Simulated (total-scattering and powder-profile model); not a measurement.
# Peak widths in the powder pattern of LiCdPO₄: size and strain

LiCdPO₄ in the orthorhombic space group Pna2₁; a = 10.713 Å, b = 4.801 Å and c = 6.284 Å. The lines were simulated for neutrons of 1.594 Å with everything equal but the crystallites: large ones, ones of 30 nm and 20 nm, and ones with a microstrain of 0.4 %. The left panel shows the shape that the simulation gives one line, without its neighbours; the right one shows the widths of all lines.

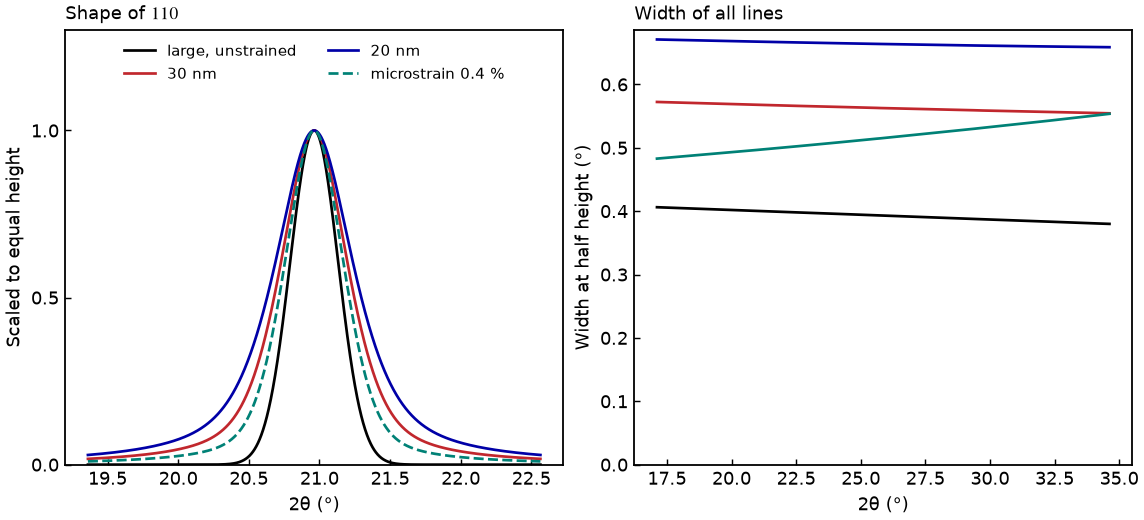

(110) at 21.0° is 0.400° wide for large, unstrained crystallites, which is the instrument's share, and 0.667° for crystallites of 20 nm. Scherrer's formula D = 0.9λ/(β cos θ), with the difference of 0.267° as β, gives 31 nm against the 20 nm put in; the two widths don't simply add, since the instrument's part is Gaussian and that of the size Lorentzian. Microstrain, a spread of the lattice constants, broadens lines by 4ε tan θ and so acts most at high angles (0.483° to 0.554° wide over this range at 0.4 %), while the size broadens them by 1/cos θ, nearly evenly at low angles. That difference tells the two apart.
